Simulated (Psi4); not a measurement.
# r2SCAN/def2-TZVP (core potential, sweep point 4) run of RbNa (SMILES [Na][Rb])

Aim: the vertical ionisation energy of RbNa at r2SCAN/def2-TZVP (core potential, sweep point 4), from 2 runs. Input form: a Python script.

Program for the calculation: Psi4 1.11.

4 further runs of the same task are left out: 4 set aside as unsound or not needed.

**What is known from experiment.**

For ²³Na⁸⁷Rb in its X ¹Σ⁺ ground state, two-photon Raman (STIRAP) spectroscopy of ultracold molecules at 335.2 G gives binding energies of 149.20997 ± 0.00009 THz for v = 0, J = 0 and 146.03718 ± 0.00009 THz for v = 1, J = 0 [1]. Both are measured from separated Na and Rb atoms, each in F = 1, M_F = 1 at that field, and the wavelength meter sets the uncertainty [1]. Their difference puts the first vibrational interval at 3.17279 THz.

Microwave and Raman spectra of the same species give a v = 0 rotational constant of 2.0896628 ± 0.0000004 GHz [1]. The hyperfine fit yields nuclear quadrupole couplings (eqQ) of −3.048 ± 0.013 MHz for ⁸⁷Rb and −0.139 ± 0.040 MHz for ²³Na, and a scalar nuclear spin–spin coupling c₄ of 6.56 ± 0.23 kHz, with the very small constants c_Na, c_Rb and c₃ held at literature values [1]. A static calculation at the potential minimum should give a well depth larger than the v = 0 binding energy by the zero-point energy, roughly 1.6 THz, and a rotational constant slightly above the v = 0 value.

Sources

[1] "High-resolution Internal State Control of Ultracold $^{23}$Na$^{87}$Rb Molecules" (2018, arXiv:1801.00108)

The runs below aren't set against these values.

## 1. The molecule

RbNa has 2 atoms, charge 0, and is taken as a singlet. As SMILES, `[Na][Rb]`. The coordinates come from a PBE0-D4/def2-TZVP relaxation.

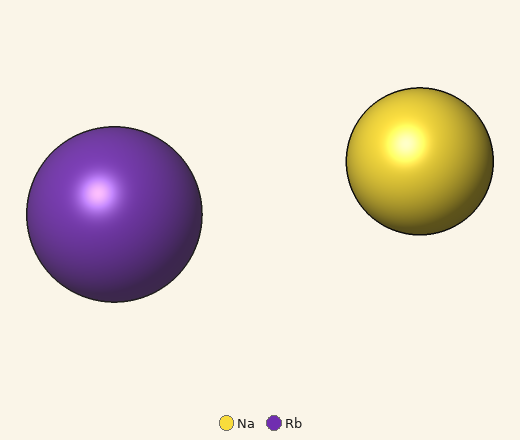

Viewed from a chosen angle; sodium yellow, rubidium purple.

## 2. A single-point energy at r2SCAN/def2-TZVP (core potential, sweep point 4)

calc.py

```python
import psi4

psi4.set_memory(1600000000)
psi4.set_num_threads(1)
psi4.set_output_file('narb.out', False)

molecule = psi4.geometry("""
Na     0.00000000     0.00000000    -0.39877001
Rb     0.00000000     0.00000000     6.59344342
units bohr
symmetry c1
""")

psi4.set_options(dict(basis='def2-TZVP', puream=True, scf_type='pk', dft_radial_points=50, dft_spherical_points=194))

result, w = psi4.energy('r2scan', molecule=molecule, return_wfn=True)
print(f'r2scan energy: {result:.10f} Eh')
```

Started as:

```console
$ python calc.py
```

narb.out:

```text
[...]
    !!!  WARNING: ECP capability is in beta. Please check occupations closely.  !!!
[...]
  Running in c1 symmetry.
[...]
  Nuclear repulsion =   14.158606711751933
[...]
  Multiplicity = 1
[...]
  Nalpha       = 10
  Nbeta        = 10
[...]
    Number of basis functions: 65
[...]
   @RKS iter   1:  -186.31419966495423   -4.42909e-01   3.44439e-03 DIIS/ADIIS
[...]
   @RKS iter   9:  -186.35903464970767   -2.68537e-08   3.87806e-07 DIIS
[...]
    Orbital Energies [Eh]
    ---------------------
    Doubly Occupied:
       1A    -38.216972     2A     -2.139256     3A     -1.231749
       4A     -1.059784     5A     -1.059599     6A     -1.059599
       7A     -0.610717     8A     -0.610717     9A     -0.609172
      10A     -0.098659
[...]
  @RKS Final Energy:  -186.35903464970767
   => Energetics <=
    Nuclear Repulsion Energy =             14.1586067117519327
    One-Electron Energy =                -296.0074834079038624
    Two-Electron Energy =                 113.5979387972300287
    DFT Exchange-Correlation Energy =     -18.1080967507857515
    Empirical Dispersion Energy =           0.0000000000000000
    VV10 Nonlocal Energy =                  0.0000000000000000
    Total Energy =                       -186.3590346497076666
[...]
 Multipole Moments:
 ------------------------------------------------------------------------------------
     Multipole            Electronic (a.u.)      Nuclear  (a.u.)        Total (a.u.)
 ------------------------------------------------------------------------------------
 L = 1.  Multiply by 2.5417464519 to convert [e a0] to [Debye]
 Dipole X            :         -0.0000000            0.0000000           -0.0000000
 Dipole Y            :          0.0000000            0.0000000            0.0000000
 Dipole Z            :         48.5633570          -47.1187869            1.4445702
 Magnitude           :                                                    1.4445702
[...]
```

The script printed:

```text
r2scan energy: -186.3590346497 Eh
```

It took 4.2 s on 1 thread of Intel Xeon at 2.70GHz, shared host; peak memory 0.3 GiB.

## 3. The doublet cation

job.py

```python
import psi4

psi4.set_memory(1600000000)
psi4.set_num_threads(1)
psi4.set_output_file('run.log', False)

molecule = psi4.geometry("""
1 2
Na     0.00000000     0.00000000    -0.39877001
Rb     0.00000000     0.00000000     6.59344342
units bohr
symmetry c1
""")

psi4.set_options({
    'basis': 'def2-TZVP',
    'reference': 'uks',
    'puream': True,
    'scf_type': 'pk',
    'dft_radial_points': 50,
    'dft_spherical_points': 194,
    'maxiter': 100,
})

E = psi4.energy("r2scan")
print(f'total energy {E:.8f} hartree = {E * 27.211386:.5f} eV')
```

Started as:

```console
$ python job.py
```

run.log:

```text
[...]
    !!!  WARNING: ECP capability is in beta. Please check occupations closely.  !!!
[...]
  Running in c1 symmetry.
[...]
  Nuclear repulsion =   14.158606711751933
[...]
  Multiplicity = 2
[...]
  Nalpha       = 10
  Nbeta        = 9
[...]
    Number of basis functions: 65
[...]
   @UKS iter   1:  -186.17866421026051   -3.07374e-01   2.74971e-03 DIIS/ADIIS
[...]
   @UKS iter   7:  -186.20563053627905   -5.43906e-09   2.70496e-07 DIIS
[...]
   @S^2 Observed:                7.501501387E-01
[...]
    Orbital Energies [Eh]
    ---------------------
    Alpha Occupied:
       1A    -38.401391     2A     -2.323573     3A     -1.397447
       4A     -1.244109     5A     -1.243990     6A     -1.243990
       7A     -0.775420     8A     -0.775420     9A     -0.774531
      10A     -0.262779
    Alpha Virtual:
      11A     -0.170948    12A     -0.161456    13A     -0.161456
      14A     -0.123179    15A     -0.086725    16A     -0.086725
      17A     -0.084436    18A     -0.067922    19A     -0.067875
      20A     -0.055688    21A     -0.055688    22A     -0.041891
      23A     -0.014620    24A     -0.014620    25A     -0.013225
[...]
  @UKS Final Energy:  -186.20563053627905
   => Energetics <=
    Nuclear Repulsion Energy =             14.1586067117519327
    One-Electron Energy =                -292.5429593465042899
    Two-Electron Energy =                 110.1961102958378831
    DFT Exchange-Correlation Energy =     -18.0173881973645749
    Empirical Dispersion Energy =           0.0000000000000000
    VV10 Nonlocal Energy =                  0.0000000000000000
    Total Energy =                       -186.2056305362790454
[...]
 Multipole Moments:
 ------------------------------------------------------------------------------------
     Multipole            Electronic (a.u.)      Nuclear  (a.u.)        Total (a.u.)
 ------------------------------------------------------------------------------------
 L = 1.  Multiply by 2.5417464519 to convert [e a0] to [Debye]
 Dipole X            :         -0.0000000            0.0000000           -0.0000000
 Dipole Y            :          0.0000000            0.0000000            0.0000000
 Dipole Z            :         46.3544016          -47.1187869           -0.7643853
 Magnitude           :                                                    0.7643853
[...]
```

On the terminal:

```text
total energy -186.20563054 hartree = -5066.91329 eV
```

Run time: 4.2 s. Hardware: 1 thread of Intel Xeon at 2.70GHz, shared host; peak memory 0.3 GiB.

## 4. Outcome

At r2SCAN/def2-TZVP (core potential, sweep point 4):

| quantity | value |
| --- | --- |
| singlet RbNa: total energy | -186.35903 Eh |
| singlet RbNa: dipole moment | 3.67 D |
| singlet RbNa: HOMO energy | -2.68 eV |
| singlet RbNa: LUMO energy | -1.48 eV |
| singlet RbNa: HOMO–LUMO gap | 1.20 eV |
| doublet cation: total energy | -186.20563 Eh |
| doublet cation: HOMO energy (highest over α and β) | -7.15 eV |
| doublet cation: LUMO energy (lowest over α and β) | -5.57 eV |
| doublet cation: ⟨S²⟩ | 0.750 |
| vertical ionisation energy (to the doublet cation) | 4.174 eV |

What this shows: Removing an electron at fixed nuclei costs 4.17 eV (403 kJ/mol). −ε(HOMO) before ionisation, 2.68 eV, is 1.49 eV below this ionisation energy.
